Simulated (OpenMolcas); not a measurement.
Multiconfigurational calculation for Mn⁴⁺

System: Mn⁴⁺, among 2 point charges of −0.75 e at 1.9 Å, linear (D∞h), whose field is part of the energies.
Method: state-averaged SS-CASPT2, IPEA shift 0.25, imaginary shift 0.1 hartree, closed shells 3s 3p correlated, active space 3 electrons in the shell 3d, basis ANO-RCC-VDZP, DKH2 scalar Hamiltonian, spin-orbit coupling by RASSI with atomic mean-field integrals (OpenMolcas).

### Summary

- outcome: converged
- energy of the lowest spin-free term: −1155.45797 hartree
- energy of the lowest spin-orbit level: −1155.46086 hartree
- CASPT2 correlation energy: −0.2301 hartree
- largest spread among components of a term: 29.1 cm⁻¹
- lowest reference weight: 0.960
- hardware: 1 thread of Arm Neoverse V2, 24 GiB of memory available, shared host
- wall time: 2.5 s

### Remarks

To bear in mind: point charges lack covalency, field too small at true ligand charges.

### Input
```
&GATEWAY
Coord
1

Mn 0.0 0.0 0.0
Basis=ANO-RCC-VDZP
Group=XYZ
NoMove
AngMom=0.0 0.0 0.0
AMFI
XField
1 Angstrom 0
0.000000 0.000000 1.900000 -0.750000
&SEWARD
&RASSCF
FileOrb=start.orb
Symmetry=1
Spin=4
nActEl=3 0 0
Inactive=3 6
Ras2=5 0
CIRoot=10 10 1
SDav=10
CIMx=300
Iter=120 100
PrWF=0.3
OrbListing=Nothing
MaxOrb=0
>>> COPY $Project.JobIph JOB001
&RASSCF
FileOrb=start.orb
Symmetry=1
Spin=2
nActEl=3 0 0
Inactive=3 6
Ras2=5 0
CIRoot=40 40 1
SDav=40
CIMx=300
Iter=120 100
PrWF=0.3
OrbListing=Nothing
MaxOrb=0
>>> COPY $Project.JobIph JOB002
&RASSI
NrOfJobIphs=2 10 40
1 2 3 4 5 6 7 8 9 10
1 2 3 4 5 6 7 8 9 10 11 12 13 14 15 16 17 18 19 20 21 22 23 24 25 26 27
28 29 30 31 32 33 34 35 36 37 38 39 40
IphNames
JOB001
JOB002
EJob
SpinOrbit
DIPRint=1.0
SOCoupling=1000.0
Subsets=2
Property=9
'ANGMOM' 1 'ANGMOM' 2 'ANGMOM' 3 'MLTPL  1' 1 'MLTPL  1' 2 'MLTPL  1' 3
'AMFI' 1 'AMFI' 2 'AMFI' 3
SOProperty=3
'ANGMOM' 1 'ANGMOM' 2 'ANGMOM' 3
>>> COPY JOB001 $Project.JobIph
&CASPT2
Multistate=10 1 2 3 4 5 6 7 8 9 10
NoMult
Frozen=2 3
IPEA=0.25
Imaginary=0.1
MaxIter=60
WThr=0.0 0.3 0.05
PrWF=0.5
NoMix
>>> COPY JOB002 $Project.JobIph
&CASPT2
Multistate=40 1 2 3 4 5 6 7 8 9 10 11 12 13 14 15 16 17 18 19 20 21 22
23 24 25 26 27 28 29 30 31 32 33 34 35 36 37 38 39 40
NoMult
Frozen=2 3
IPEA=0.25
Imaginary=0.1
MaxIter=60
WThr=0.0 0.3 0.05
PrWF=0.5
NoMix
```

The file start.orb holds starting orbitals from an earlier step. A driver script formed the levels outside the program, from RASSI's spin-orbit matrix and the CASPT2 energies (for multi-state variants, the effective Hamiltonian), averaged over the components of each term or state. The log and the time are those of the CASPT2 step.

Run as:
```bash
OMP_NUM_THREADS=1 MOLCAS_MEM=1689 MOLCAS_PROJECT=a pymolcas a.inp > a.log  # once for each step of the input, in one work folder
```

### Output (extracts)
```
--- CASPT2 ---
Orbital specifications:
      -----------------------

      Symmetry species                           1   2
                                                ag  au
      Frozen orbitals                            2   3
      Inactive orbitals                          1   3
      Active orbitals                            5   0
      Secondary orbitals                         7  13
      Deleted orbitals                           0   0
      Number of basis functions                 15  19
Type of calculation                        SS-CASPT2
      Fock operator                              state-specific
      IPEA shift                                 0.25
      Real shift                                 0.00
      Imaginary shift                            0.10
      The input orbitals will be transformed to quasi-canonical
Reference energy:       -1155.2278988862
      E2 (Non-variational):      -0.2300155936
      Shift correction:          -0.0000547103
      E2 (Variational):          -0.2300703039
      Total energy:           -1155.4579691900
      Residual norm:              0.0000002151
      Reference weight:           0.96713
      Contributions to the CASPT2 correlation energy
      Active & Virtual Only:         -0.0119306408
      One Inactive Excited:          -0.1005427805
      Two Inactive Excited:          -0.1175421723
Reference energy:       -1155.2278988862
      E2 (Non-variational):      -0.2300155887
      Shift correction:          -0.0000547102
      E2 (Variational):          -0.2300702989
      Total energy:           -1155.4579691851
      Residual norm:              0.0000002151
      Reference weight:           0.96713
      Contributions to the CASPT2 correlation energy
      Active & Virtual Only:         -0.0119306391
      One Inactive Excited:          -0.1005427771
      Two Inactive Excited:          -0.1175421725
::    CASPT2 Root  1     Total energy:  -1155.45796919
::    CASPT2 Root  2     Total energy:  -1155.45796919
::    CASPT2 Root  3     Total energy:  -1155.45598725
::    CASPT2 Root  4     Total energy:  -1155.45276459
::    CASPT2 Root  5     Total energy:  -1155.45276455
::    CASPT2 Root  6     Total energy:  -1155.44905870
::    CASPT2 Root  7     Total energy:  -1155.44905870
::    CASPT2 Root  8     Total energy:  -1155.38164350
::    CASPT2 Root  9     Total energy:  -1155.38164348
::    CASPT2 Root 10     Total energy:  -1155.36003864
--- CASPT2 ---
Orbital specifications:
      -----------------------

      Symmetry species                           1   2
                                                ag  au
      Frozen orbitals                            2   3
      Inactive orbitals                          1   3
      Active orbitals                            5   0
      Secondary orbitals                         7  13
      Deleted orbitals                           0   0
      Number of basis functions                 15  19
Type of calculation                        SS-CASPT2
      Fock operator                              state-specific
      IPEA shift                                 0.25
      Real shift                                 0.00
      Imaginary shift                            0.10
      The input orbitals will be transformed to quasi-canonical
Reference energy:       -1155.1362585953
      E2 (Non-variational):      -0.2382538714
      Shift correction:          -0.0000610187
      E2 (Variational):          -0.2383148901
      Total energy:           -1155.3745734854
      Residual norm:              0.0000001532
      Reference weight:           0.96516
      Contributions to the CASPT2 correlation energy
      Active & Virtual Only:         -0.0135703976
      One Inactive Excited:          -0.1055049531
      Two Inactive Excited:          -0.1191785206
Reference energy:       -1155.1362585953
      E2 (Non-variational):      -0.2382870608
      Shift correction:          -0.0000610442
      E2 (Variational):          -0.2383481050
      Total energy:           -1155.3746067003
      Residual norm:              0.0000001528
      Reference weight:           0.96515
      Contributions to the CASPT2 correlation energy
      Active & Virtual Only:         -0.0135698594
      One Inactive Excited:          -0.1055037738
      Two Inactive Excited:          -0.1192134277
::    CASPT2 Root  1     Total energy:  -1155.37457349
::    CASPT2 Root  2     Total energy:  -1155.37460670
::    CASPT2 Root  3     Total energy:  -1155.37194812
::    CASPT2 Root  4     Total energy:  -1155.37196846
::    CASPT2 Root  5     Total energy:  -1155.36925219
::    CASPT2 Root  6     Total energy:  -1155.36927439
::    CASPT2 Root  7     Total energy:  -1155.36819036
::    CASPT2 Root  8     Total energy:  -1155.36819036
::    CASPT2 Root  9     Total energy:  -1155.36751277
::    CASPT2 Root 10     Total energy:  -1155.34894297
::    CASPT2 Root 11     Total energy:  -1155.34894272
::    CASPT2 Root 12     Total energy:  -1155.35078546
::    CASPT2 Root 13     Total energy:  -1155.34053767
::    CASPT2 Root 14     Total energy:  -1155.34053869
::    CASPT2 Root 15     Total energy:  -1155.35027473
::    CASPT2 Root 16     Total energy:  -1155.35027473
::    CASPT2 Root 17     Total energy:  -1155.33304012
::    CASPT2 Root 18     Total energy:  -1155.33305893
::    CASPT2 Root 19     Total energy:  -1155.33087868
::    CASPT2 Root 20     Total energy:  -1155.33087375
::    CASPT2 Root 21     Total energy:  -1155.34579144
::    CASPT2 Root 22     Total energy:  -1155.32808345
::    CASPT2 Root 23     Total energy:  -1155.32808345
::    CASPT2 Root 24     Total energy:  -1155.32733190
::    CASPT2 Root 25     Total energy:  -1155.33369090
::    CASPT2 Root 26     Total energy:  -1155.33369090
::    CASPT2 Root 27     Total energy:  -1155.33200700
::    CASPT2 Root 28     Total energy:  -1155.33200529
::    CASPT2 Root 29     Total energy:  -1155.26494192
::    CASPT2 Root 30     Total energy:  -1155.26494895
```

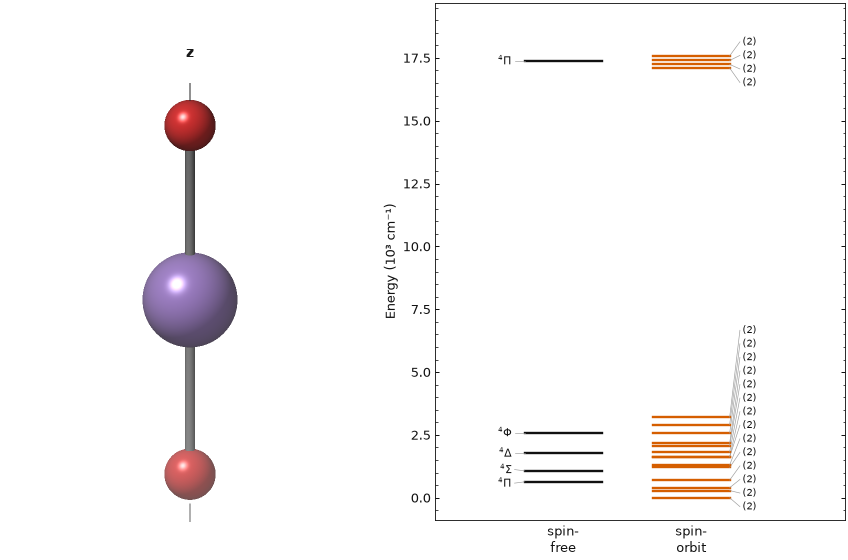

**Figure 1.** Mn⁴⁺ (3d³) among 2 point charges of −0.75 e at 1.9 Å, arranged as: linear (D∞h), with its levels. Labels give the representation in O, Td, D4 or D3 as the site allows (double group for half-integer spin) where it could be assigned and, in brackets, the degeneracy; spin-free states, where drawn, share the zero of the spin-orbit levels. The ground level is a Kramers doublet, 100 % from states of spin multiplicity 4. Its principal g values are 0.61, 0.61 and 1.72, easy-axis. The next level lies at 288 cm⁻¹. The lowest spin-free state is ⁴Π, from the free-ion F term; of the same spin there follow at 435 cm⁻¹ (⁴Σ), 1,140 cm⁻¹ (⁴Δ) and 1,960 cm⁻¹ (⁴Φ) above it.
